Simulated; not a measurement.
# Single-point calculation of EuCuSeF (part 1 of 2)

- system: EuCuSeF (defect cell, 16 atoms in the cell)
- method: DFT PBE+U, scalar-relativistic, plane waves, PAW, Ueff = 6 eV on Eu f; Ueff = 4 eV on Cu d, spin-polarised

The structure derives from an entry of the Crystallography Open Database. It belongs to a series of runs on one base structure; here: search for the state of the open shells. Figures and captions count atoms from 1; the log counts them from 0 in places.

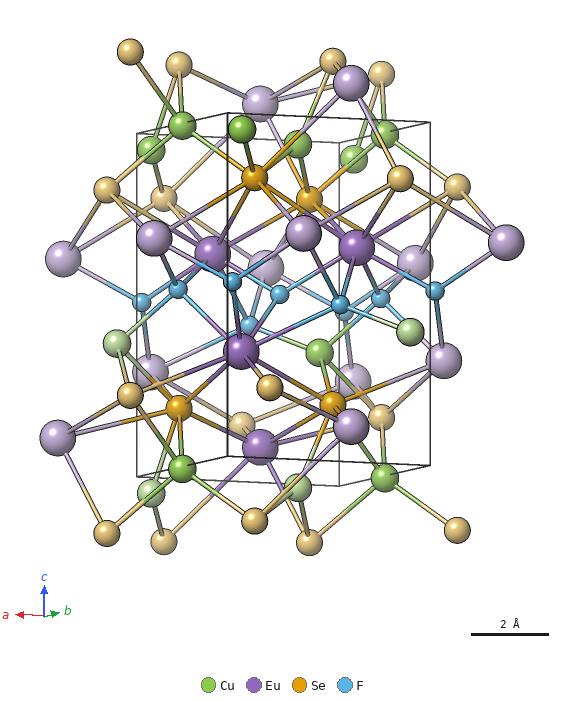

**Figure 1.** The structure (ball-and-stick view of the cell of the calculation, seen at an oblique angle; neighbours outside the cell are drawn fainter). An atom can appear more than once, as a periodic image.

## The input
```yaml
crystal:
  lattice:
    - [-4.0825913737, 4.0825913737, 0.0]
    - [-4.0825913737, -4.0825913737, 0.0]
    - [0.0, 0.0, 8.9752607815]
  atoms:
    - { symbol: Cu, position: [0.2216868586, 0.2783775852, 0.3656751731] }
    - { symbol: Eu, position: [0.797992954, 0.7020645916, 0.328392643], spin: 7.43 }
    - { symbol: Eu, position: [0.2572584778, 0.7669862538, 0.6415365106], spin: 7.43 }
    - { symbol: Eu, position: [0.733078048, 0.2428022316, 0.6415382218], spin: 7.43 }
    - { symbol: Eu, position: [0.4234226785, 0.0766439503, 0.0971083794], spin: 6.0 }
    - { symbol: Cu, position: [-0.0010404765, 0.5010967522, -0.0069284631] }
    - { symbol: Cu, position: [0.4501041398, 0.549823583, -0.0498389103] }
    - { symbol: Cu, position: [0.9502425027, 1.0499457619, -0.0498384089] }
    - { symbol: Se, position: [0.2561782806, 0.2438817069, 0.8136917845] }
    - { symbol: Se, position: [0.7523389517, 0.7477182954, 0.8330161659] }
    - { symbol: Se, position: [0.8752540445, 0.1886044074, 0.1915375135] }
    - { symbol: Se, position: [0.3114562258, 0.6248129321, 0.1915378285] }
    - { symbol: F, position: [0.4603882857, 0.039675137, 0.4536124041] }
    - { symbol: F, position: [0.0133958851, 0.4866660303, 0.5166630326] }
    - { symbol: F, position: [-0.0413718313, -0.0364072448, 0.5113802196] }
    - { symbol: F, position: [0.536466991, 0.5414297166, 0.511381617] }
  host:
    lattice:
      - [4.0825913737, 0.0, 0.0]
      - [0.0, 4.0825913737, 0.0]
      - [0.0, 0.0, 8.9752607815]
    atoms:
      - { symbol: Eu, position: [0.5, 0.0, 0.3356952428] }
      - { symbol: Eu, position: [0.0, 0.5, 0.6643047572] }
      - { symbol: Cu, position: [0.5, 0.5, 0.0] }
      - { symbol: Cu, position: [0.0, 0.0, 0.0] }
      - { symbol: Se, position: [0.5, 0.0, 0.8292529518] }
      - { symbol: Se, position: [0.0, 0.5, 0.1707470482] }
      - { symbol: F, position: [0.5, 0.5, 0.5] }
      - { symbol: F, position: [0.0, 0.0, 0.5] }
basis:
  ecutwfc: 420
  xc_grid: 2
kpoints:
  mp_grid: { grid: [1, 1, 1], shift: [0.0, 0.0, 0.0] }
hamiltonian:
  xc: pbe
  hubbard:
    sites:
      - { species: Eu, l: f, u_eff: 6.0 }
      - { species: Cu, l: d, u_eff: 4.0 }
scf:
  occupations: { method: gaussian, width: 0.02 }
output:
  forces: true
  stress: false
  eigenvalues: true
  populations: true
  hubbard: { sites: [{ species: Eu, l: f }] }
magnetization:
  spin_polarized: true
```

Launch command:
```bash
dft run input.yaml --threads 8 --pin off --max-ram 14336MiB --backend cpu --events-out ev --progress --plain --runs-dir out
```

## What the program printed
```
Warning: the atoms were moved onto the symmetric positions of the space group found under crystal.symmetry.tolerance 1.0e-5 (fractional; no operation is sought that the atoms, as they stand in a round, miss by more than twice it, and no atom is moved by as much as it), and the run uses the moved positions. Before a round's move an operation carried an atom to 7.02e-5 Å from where it should land, the largest such distance. Atom 6 (counting from 0) moved farthest, by 3.51e-5 Å; the longest move in fractions of the cell, of whichever atom, is 0.60 of the tolerance, in 1 round. To run the atoms as typed, lower crystal.symmetry.tolerance until the operations that they miss are no longer found, or set crystal.symmetry.detect: false (a key that needs symmetry detection or time reversal refuses this as the deck is read). The positions used, in the order of the run's atom list: position: [0.22168506502812502, 0.278375791628125, 0.3656751731]; position: [0.7979946095281251, 0.702066247128125, 0.328392643]; position: [0.257258551428125, 0.766984531228125, 0.6415373662]; position: [0.7330763254281251, 0.24280230522812501, 0.6415373662]; position: [0.423419792428125, 0.07664106422812501, 0.0971083794]; position: [-0.001038186021874996, 0.5010990426781251, -0.0069284631]; position: [0.450109617278125, 0.549820968478125, -0.049838659600000015]; position: [0.950239888178125, 1.049951239378125, -0.04983865959999998]; position: [0.256178715178125, 0.243882141478125, 0.8136917845]; position: [0.752340756478125, 0.7477201001781251, 0.8330161659]; position: [0.875250984528125, 0.188604519128125, 0.19153767100000002]; position: [0.311456337528125, 0.624809872128125, 0.19153767100000002]; position: [0.460387002678125, 0.039673853978125, 0.4536124041]; position: [0.013395355728125004, 0.486665500928125, 0.5166630326]; position: [-0.041370345621875027, -0.03640668957187496, 0.5113809183]; position: [0.536467546228125, 0.541431202278125, 0.5113809183];
Cu: projections on atomic orbitals take those of the free atom [Ne] 3s2 3p6 3d10 4s1, of charge +0.00 (hamiltonian.pseudopotentials.projection_atoms); the dataset's partial waves leave at most 2.0e-6 of an orbital's norm unspanned inside its sphere
Eu: projections on atomic orbitals take those of the free atom [Kr 4d10] 4f7 5s2 5p6 5d0 6s2, of charge +0.00 (hamiltonian.pseudopotentials.projection_atoms); the dataset's partial waves leave at most 1.0e-3 of an orbital's norm unspanned inside its sphere
Se: projections on atomic orbitals take those of the free atom [Ar] 3d10 4s2 4p4, of charge +0.00 (hamiltonian.pseudopotentials.projection_atoms); the dataset's partial waves leave at most 2.3e-6 of an orbital's norm unspanned inside its sphere
F: projections on atomic orbitals take those of the free atom [He] 2s2 2p5, of charge +0.00 (hamiltonian.pseudopotentials.projection_atoms); the dataset's partial waves leave at most 1.6e-8 of an orbital's norm unspanned inside its sphere
Engine: dft, x86_64-unknown-linux-gnu
Pseudopotentials: kind: paw
Pseudopotential: Cu, paw, valence charge 19, recommended cutoff 420 eV (normal), Cu.paw
Pseudopotential: Eu, paw, valence charge 17, recommended cutoff 420 eV (normal), Eu.paw
Pseudopotential: Se, paw, valence charge 16, recommended cutoff 420 eV (normal), Se.paw
Pseudopotential: F, paw, valence charge 7, recommended cutoff 420 eV (normal), F.paw
Functional definition: PBE
  parameter kappa = 0.804
  parameter beta = 0.06672455060314922
  exchange = pbe_x(kappa = kappa, mu = beta*pi^2/3)
  correlation = pbe_c(beta = beta)
Crystal: 16 atoms, lattice volume = 299.191 Å³
Basis set: ecut = 420 eV, 5849 PW (Γ), exchange–correlation on 80×80×120 points (8 copies of the dense FFT grid, shifted against one another)
Bands: 159, of which v1, the nominal top of the filled ones, is band 118 counted from 1 (117 counted from 0)
Symmetry: 2 space group operations
Space group: Cm (ITA 8), of the structure as read, at distance tolerance 6.7e-5 Å
Magnetic group: BNS 8.32 (UNI 39), of the structure as read, at distance tolerance 6.7e-5 Å
k-points: 1
Non-local potential: Cu, projectors of the file, l = 0: 3, l = 1: 2, l = 2: 3, l = 3: 1
Non-local potential: Eu, projectors of the file, l = 0: 3, l = 1: 2, l = 2: 2, l = 3: 3
Non-local potential: Se, projectors of the file, l = 0: 2, l = 1: 2, l = 2: 3, l = 3: 1
Non-local potential: F, projectors of the file, l = 0: 2, l = 1: 2, l = 2: 1
PAW form: soft (Blöchl's): semilocal exchange-correlation on the pseudo side does not see the compensation charge
PAW one-centre angular grid: Cu, 590 points (default); XC on 64 Gauss nodes
PAW one-centre angular grid: Eu, 590 points (default); XC on 64 Gauss nodes
PAW one-centre angular grid: Se, 590 points (default); XC on 64 Gauss nodes
PAW one-centre angular grid: F, 110 points (default); XC on 64 Gauss nodes
Initial density: superposition of atomic densities (chi_scale 0.1, normalization cell, long waves kept whole (reshape's long-wave potential 4.65 eV rms))
Starting moments: Σ|m| = 28.29 μB on 4 of 16 sites
Initial wavefunctions: pseudopotential atomic-orbital guess
Functional: x = pbe(κ = 0.804, μ = 0.2195149727645171), c = pbe(β = 0.06672455060314922)
SCF iter   1: F=—  HF=-86865.851272 eV  |F-HF|=—  |Δ(HF+E_count)|=         —  Δρ=4.06e-1 (↑3.45e-1 ↓4.06e-1)  dr2=3.98e3  dr2_m=8.59e1  M=22.000 μB ∫|m|=23.107 μB  β_m=0.30  ethr=3.10e-3  ⟨swp⟩=8.5  Hψ=1466  notcnv=0  defer=3
preconditioner: auto → Resta (q_TF=auto, 2.623 Å⁻¹)  ε∞=4.3  [insulator: Δε(μ)=0.285 eV  Ē_g=14.694 eV  σ=0.020 eV  W_gap=1.00  n_scr=106 (ndim 8)  ℏωp=26.8 eV  f_vac=0.000  D(μ)=0.00/eV (n_scr^D=0)  ε∞_Penn≈4.3]
spin=Collinear: Resta preconditioning applied to the charge; magnetization (m = ρ↑ − ρ↓) channel mixes plain (no charge-response kernel on spin).
SCF iter   2: F=—  HF=-86922.565436 eV  |F-HF|=—  |Δ(HF+E_count)|=    5.67e1  Δρ=3.39e-1 (↑3.39e-1 ↓2.39e-1)  dr2=1.04e3  dr2_m=5.06e1  M=23.232 μB ∫|m|=23.652 μB  β_m=0.30  ethr=3.10e-3  ⟨swp⟩=14.0  Hψ=2061  notcnv=0  defer=55
preconditioner: auto → Kerker (q_TF=auto, 2.623 Å⁻¹)  [metal: Δε(μ)=0.008 eV  Ē_g=14.981 eV  σ=0.020 eV  W_gap=0.23  n_scr=106 (ndim 8)  ℏωp=26.2 eV  f_vac=0.000  D(μ)=54.01/eV (n_scr^D=944)]
spin=Collinear: Kerker preconditioning applied to the charge; magnetization (m = ρ↑ − ρ↓) channel mixes plain (no charge-response kernel on spin).
SCF iter   3: F=—  HF=-86744.168083 eV  |F-HF|=—  |Δ(HF+E_count)|=    1.78e2  Δρ=2.56e-1 (↑2.56e-1 ↓1.83e-1)  dr2=6.30e2  dr2_m=2.52e1  M=22.000 μB ∫|m|=22.481 μB  β_m=0.30  ethr=3.10e-3  ⟨swp⟩=12.0  Hψ=1558  notcnv=0  defer=53
SCF iter   4: F=—  HF=-87644.847327 eV  |F-HF|=—  |Δ(HF+E_count)|=    9.01e2  Δρ=6.39e-1 (↑6.39e-1 ↓5.06e-1)  dr2=7.59e3  dr2_m=1.17e2  M=9.825 μB ∫|m|=10.162 μB  β_m=0.30  ethr=3.10e-3  ⟨swp⟩=11.5  Hψ=2797  notcnv=0  defer=45
SCF iter   5: F=—  HF=-86915.931513 eV  |F-HF|=—  |Δ(HF+E_count)|=    7.29e2  Δρ=4.79e-1 (↑4.79e-1 ↓3.37e-1)  dr2=2.04e3  dr2_m=1.01e2  M=14.171 μB ∫|m|=15.267 μB  β_m=0.30  ethr=3.10e-3  ⟨swp⟩=8.5  Hψ=1402  notcnv=0  defer=47
SCF iter   6: F=—  HF=-86711.323018 eV  |F-HF|=—  |Δ(HF+E_count)|=    2.05e2  Δρ=2.67e-1 (↑2.67e-1 ↓2.65e-1)  dr2=7.89e2  dr2_m=2.32e1  M=18.000 μB ∫|m|=19.979 μB  β_m=0.30  ethr=3.10e-3  ⟨swp⟩=11.5  Hψ=1386  notcnv=0  defer=47
SCF iter   7: F=—  HF=-86745.877058 eV  |F-HF|=—  |Δ(HF+E_count)|=    3.46e1  Δρ=2.25e-1 (↑2.25e-1 ↓2.05e-1)  dr2=6.21e2  dr2_m=1.95e1  M=22.000 μB ∫|m|=22.221 μB  β_m=0.30  ethr=3.10e-3  ⟨swp⟩=14.5  Hψ=1442  notcnv=0  defer=56
SCF iter   8: F=—  HF=-86776.771337 eV  |F-HF|=—  |Δ(HF+E_count)|=    3.09e1  Δρ=2.19e-1 (↑2.19e-1 ↓1.94e-1)  dr2=6.25e2  dr2_m=1.40e1  M=22.000 μB ∫|m|=22.440 μB  β_m=0.30  ethr=3.10e-3  ⟨swp⟩=17.0  Hψ=1743  notcnv=0  defer=55
SCF iter   9: F=—  HF=-86749.936817 eV  |F-HF|=—  |Δ(HF+E_count)|=    2.68e1  Δρ=2.04e-1 (↑2.04e-1 ↓1.81e-1)  dr2=5.69e2  dr2_m=9.62e0  M=22.000 μB ∫|m|=22.490 μB  β_m=0.30  ethr=3.10e-3  ⟨swp⟩=4.0  Hψ=644  notcnv=0  defer=53
SCF iter  10: F=—  HF=-86710.486625 eV  |F-HF|=—  |Δ(HF+E_count)|=    3.95e1  Δρ=1.86e-1 (↑1.86e-1 ↓1.65e-1)  dr2=4.87e2  dr2_m=6.98e0  M=22.000 μB ∫|m|=22.504 μB  β_m=0.30  ethr=3.10e-3  ⟨swp⟩=5.5  Hψ=625  notcnv=0  defer=66
SCF iter  11: F=—  HF=-86730.018165 eV  |F-HF|=—  |Δ(HF+E_count)|=    1.95e1  Δρ=1.89e-1 (↑1.89e-1 ↓1.74e-1)  dr2=5.06e2  dr2_m=4.58e0  M=22.000 μB ∫|m|=22.435 μB  β_m=0.30  ethr=3.10e-3  ⟨swp⟩=11.0  Hψ=1169  notcnv=0  defer=59
SCF iter  12: F=—  HF=-86673.402662 eV  |F-HF|=—  |Δ(HF+E_count)|=    5.66e1  Δρ=1.46e-1 (↑1.03e-1 ↓1.46e-1)  dr2=7.40e1  dr2_m=3.41e1  M=26.000 μB ∫|m|=26.207 μB  β_m=1.00  ethr=3.10e-3  ⟨swp⟩=7.5  Hψ=725  notcnv=0  defer=61
SCF iter  13: F=—  HF=-86684.648055 eV  |F-HF|=—  |Δ(HF+E_count)|=    1.12e1  Δρ=2.66e-1 (↑2.66e-1 ↓7.18e-2)  dr2=4.25e2  dr2_m=2.67e1  M=22.000 μB ∫|m|=22.583 μB  β_m=0.30  ethr=3.10e-3  ⟨swp⟩=12.0  Hψ=1070  notcnv=0  defer=43
SCF iter  14: F=—  HF=-86825.477440 eV  |F-HF|=—  |Δ(HF+E_count)|=    1.41e2  Δρ=3.59e-1 (↑3.43e-1 ↓3.59e-1)  dr2=1.48e3  dr2_m=5.92e1  M=16.000 μB ∫|m|=17.171 μB  β_m=0.30  ethr=3.10e-3  ⟨swp⟩=7.0  Hψ=1352  notcnv=0  defer=50
SCF iter  15: F=—  HF=-86739.386259 eV  |F-HF|=—  |Δ(HF+E_count)|=    8.61e1  Δρ=2.97e-1 (↑2.33e-1 ↓2.97e-1)  dr2=8.78e2  dr2_m=9.45e0  M=20.889 μB ∫|m|=21.431 μB  β_m=0.30  ethr=3.10e-3  ⟨swp⟩=11.5  Hψ=1500  notcnv=0  defer=49
SCF iter  16: F=—  HF=-86691.988590 eV  |F-HF|=—  |Δ(HF+E_count)|=    4.74e1  Δρ=1.97e-1 (↑1.97e-1 ↓1.55e-1)  dr2=4.31e2  dr2_m=4.31e0  M=22.000 μB ∫|m|=22.224 μB  β_m=0.30  ethr=3.10e-3  ⟨swp⟩=10.5  Hψ=1141  notcnv=0  defer=54
Mixer restart at iter 16: flushing history
spin-set hold released at iteration 16 (site moments' squared step at or under half its running peak, from the soft ceiling on): the magnetisation degrees of freedom join the quasi-Newton model from the next iteration; the mixer history was flushed
SCF iter  17: F=—  HF=-86795.020719 eV  |F-HF|=—  |Δ(HF+E_count)|=    1.03e2  Δρ=3.01e-1 (↑3.01e-1 ↓2.89e-1)  dr2=1.14e3  dr2_m=1.40e1  M=16.000 μB ∫|m|=16.646 μB  β_m=0.20  ethr=3.10e-3  ⟨swp⟩=9.0  Hψ=1084  notcnv=0  defer=46  recentre
SCF iter  18: F=—  HF=-86676.262062 eV  |F-HF|=—  |Δ(HF+E_count)|=    1.19e2  Δρ=2.05e-1 (↑2.05e-1 ↓7.74e-2)  dr2=2.44e2  dr2_m=1.44e1  M=23.974 μB ∫|m|=24.208 μB  β_m=0.15  ethr=3.10e-3  ⟨swp⟩=6.0  Hψ=848  notcnv=0  defer=55
SCF iter  19: F=—  HF=-86674.860452 eV  |F-HF|=—  |Δ(HF+E_count)|=    1.40e0  Δρ=1.97e-1 (↑1.97e-1 ↓1.33e-1)  dr2=1.28e1  dr2_m=7.45e1  M=28.000 μB ∫|m|=28.192 μB  β_m=0.14  ethr=3.10e-3  ⟨swp⟩=8.5  Hψ=698  notcnv=0  defer=46
SCF iter  20: F=—  HF=-86675.212754 eV  |F-HF|=—  |Δ(HF+E_count)|=   3.52e-1  Δρ=1.94e-1 (↑1.94e-1 ↓1.33e-1)  dr2=1.17e1  dr2_m=7.28e1  M=28.000 μB ∫|m|=28.215 μB  β_m=0.00  ethr=3.10e-3  ⟨swp⟩=4.5  Hψ=417  notcnv=0  defer=48
SCF iter  21: F=—  HF=-86674.766414 eV  |F-HF|=—  |Δ(HF+E_count)|=   4.46e-1  Δρ=1.89e-1 (↑1.89e-1 ↓1.35e-1)  dr2=9.33e0  dr2_m=7.17e1  M=28.000 μB ∫|m|=28.248 μB  β_m=0.01  ethr=3.10e-3  ⟨swp⟩=7.0  Hψ=407  notcnv=0  defer=48
SCF iter  22: F=—  HF=-86676.677896 eV  |F-HF|=—  |Δ(HF+E_count)|=    1.91e0  Δρ=1.91e-1 (↑1.91e-1 ↓1.27e-1)  dr2=1.33e1  dr2_m=6.89e1  M=28.000 μB ∫|m|=28.209 μB  β_m=0.02  ethr=3.10e-3  ⟨swp⟩=6.5  Hψ=498  notcnv=0  defer=49
SCF iter  23: F=—  HF=-86680.431748 eV  |F-HF|=—  |Δ(HF+E_count)|=    3.75e0  Δρ=1.69e-1 (↑1.69e-1 ↓1.15e-1)  dr2=1.03e1  dr2_m=5.51e1  M=28.000 μB ∫|m|=28.305 μB  β_m=0.03  ethr=3.10e-3  ⟨swp⟩=4.0  Hψ=419  notcnv=0  defer=48
SCF iter  24: F=—  HF=-86682.622266 eV  |F-HF|=—  |Δ(HF+E_count)|=    2.19e0  Δρ=1.46e-1 (↑1.46e-1 ↓1.03e-1)  dr2=7.36e0  dr2_m=4.22e1  M=28.000 μB ∫|m|=28.337 μB  β_m=0.04  ethr=3.10e-3  ⟨swp⟩=8.0  Hψ=514  notcnv=0  defer=49
SCF iter  25: F=—  HF=-86685.579755 eV  |F-HF|=—  |Δ(HF+E_count)|=    2.96e0  Δρ=9.96e-2 (↑9.96e-2 ↓8.60e-2)  dr2=2.18e0  dr2_m=2.33e1  M=28.000 μB ∫|m|=28.300 μB  β_m=0.07  ethr=3.10e-3  ⟨swp⟩=7.5  Hψ=644  notcnv=0  defer=45
SCF iter  26: F=—  HF=-86696.603493 eV  |F-HF|=—  |Δ(HF+E_count)|=    1.10e1  Δρ=2.24e-1 (↑2.24e-1 ↓7.64e-2)  dr2=2.99e2  dr2_m=1.54e1  M=23.740 μB ∫|m|=23.909 μB  β_m=0.04  ethr=9.24e-4  ⟨swp⟩=11.0  Hψ=1245  notcnv=0  defer=50  recentre
SCF iter  27: F=—  HF=-86687.105284 eV  |F-HF|=—  |Δ(HF+E_count)|=    9.50e0  Δρ=8.78e-2 (↑8.78e-2 ↓7.80e-2)  dr2=2.56e0  dr2_m=1.83e1  M=28.000 μB ∫|m|=28.282 μB  β_m=0.11  ethr=9.24e-4  ⟨swp⟩=7.5  Hψ=1007  notcnv=0  defer=60
SCF iter  28: F=—  HF=-86688.762519 eV  |F-HF|=—  |Δ(HF+E_count)|=    1.66e0  Δρ=5.74e-2 (↑4.84e-2 ↓5.74e-2)  dr2=1.11e0  dr2_m=7.44e0  M=28.000 μB ∫|m|=28.297 μB  β_m=0.43  ethr=9.24e-4  ⟨swp⟩=8.0  Hψ=741  notcnv=0  defer=46
SCF iter  29: F=—  HF=-86690.025837 eV  |F-HF|=—  |Δ(HF+E_count)|=    1.26e0  Δρ=3.52e-2 (↑3.52e-2 ↓1.25e-2)  dr2=6.34e0  dr2_m=3.75e-1  M=28.000 μB ∫|m|=28.304 μB  β_m=0.71  ethr=4.69e-4  ⟨swp⟩=10.0  Hψ=814  notcnv=0  defer=49
SCF iter  30: F=—  HF=-86690.345294 eV  |F-HF|=—  |Δ(HF+E_count)|=   3.19e-1  Δρ=6.96e-2 (↑6.96e-2 ↓4.13e-3)  dr2=1.74e1  dr2_m=3.09e0  M=28.000 μB ∫|m|=28.251 μB  β_m=0.73  ethr=4.69e-4  ⟨swp⟩=6.5  Hψ=723  notcnv=0  defer=46  recentre
SCF iter  31: F=—  HF=-86690.898774 eV  |F-HF|=—  |Δ(HF+E_count)|=   5.53e-1  Δρ=7.11e-2 (↑7.11e-2 ↓3.72e-3)  dr2=1.83e1  dr2_m=3.33e0  M=28.000 μB ∫|m|=28.257 μB  β_m=0.86  ethr=4.69e-4  ⟨swp⟩=5.5  Hψ=530  notcnv=0  defer=46
SCF iter  32: F=—  HF=-86690.450367 eV  |F-HF|=—  |Δ(HF+E_count)|=   4.48e-1  Δρ=5.94e-2 (↑5.94e-2 ↓1.52e-2)  dr2=1.38e1  dr2_m=2.27e0  M=28.000 μB ∫|m|=28.345 μB  β_m=0.61  ethr=4.69e-4  ⟨swp⟩=8.5  Hψ=926  notcnv=0  defer=47
SCF iter  33: F=—  HF=-86690.246446 eV  |F-HF|=—  |Δ(HF+E_count)|=   2.04e-1  Δρ=5.84e-2 (↑5.84e-2 ↓3.50e-3)  dr2=1.25e1  dr2_m=2.31e0  M=28.000 μB ∫|m|=28.274 μB  β_m=0.29  ethr=4.69e-4  ⟨swp⟩=6.0  Hψ=666  notcnv=0  defer=47
SCF iter  34: F=—  HF=-86688.858151 eV  |F-HF|=—  |Δ(HF+E_count)|=    1.39e0  Δρ=4.42e-2 (↑4.42e-2 ↓3.36e-3)  dr2=7.48e0  dr2_m=1.23e0  M=28.000 μB ∫|m|=28.281 μB  β_m=0.44  ethr=4.69e-4  ⟨swp⟩=8.0  Hψ=905  notcnv=0  defer=50
SCF iter  35: F=—  HF=-86687.586421 eV  |F-HF|=—  |Δ(HF+E_count)|=    1.27e0  Δρ=1.78e-2 (↑1.78e-2 ↓3.23e-3)  dr2=1.18e0  dr2_m=1.68e-1  M=28.000 μB ∫|m|=28.329 μB  β_m=0.70  ethr=4.69e-4  ⟨swp⟩=10.5  Hψ=889  notcnv=0  defer=42
SCF iter  36: F=—  HF=-86688.583429 eV  |F-HF|=—  |Δ(HF+E_count)|=   9.97e-1  Δρ=4.93e-2 (↑4.93e-2 ↓3.15e-3)  dr2=7.61e0  dr2_m=1.78e0  M=28.000 μB ∫|m|=28.826 μB  β_m=0.49  ethr=4.69e-4  ⟨swp⟩=10.5  Hψ=804  notcnv=0  defer=39  recentre
SCF iter  37: F=—  HF=-86689.299841 eV  |F-HF|=—  |Δ(HF+E_count)|=   7.16e-1  Δρ=2.03e-2 (↑2.03e-2 ↓3.37e-3)  dr2=1.10e0  dr2_m=3.11e-1  M=28.000 μB ∫|m|=28.646 μB  β_m=0.52  ethr=4.69e-4  ⟨swp⟩=7.0  Hψ=832  notcnv=0  defer=57
SCF iter  38: F=—  HF=-86689.562857 eV  |F-HF|=—  |Δ(HF+E_count)|=   2.63e-1  Δρ=7.24e-3 (↑7.24e-3 ↓3.80e-3)  dr2=1.54e-1  dr2_m=2.83e-2  M=28.000 μB ∫|m|=28.529 μB  β_m=0.58  ethr=4.65e-4  ⟨swp⟩=5.0  Hψ=883  notcnv=0  defer=56
SCF iter  39: F=—  HF=-86689.444824 eV  |F-HF|=—  |Δ(HF+E_count)|=   1.18e-1  Δρ=8.71e-3 (↑8.71e-3 ↓1.34e-3)  dr2=2.48e-1  dr2_m=4.67e-2  M=28.000 μB ∫|m|=28.439 μB  β_m=0.59  ethr=6.52e-5  ⟨swp⟩=6.5  Hψ=778  notcnv=0  defer=67
```

Run time: the PBE+U single point behind this (16 atoms in its input) took 12 s of wall time on 8 threads of Intel Xeon Platinum 8488C (Sapphire Rapids), with a peak memory of 0.76 GiB. The machine was shared with other jobs. The program was a development build.
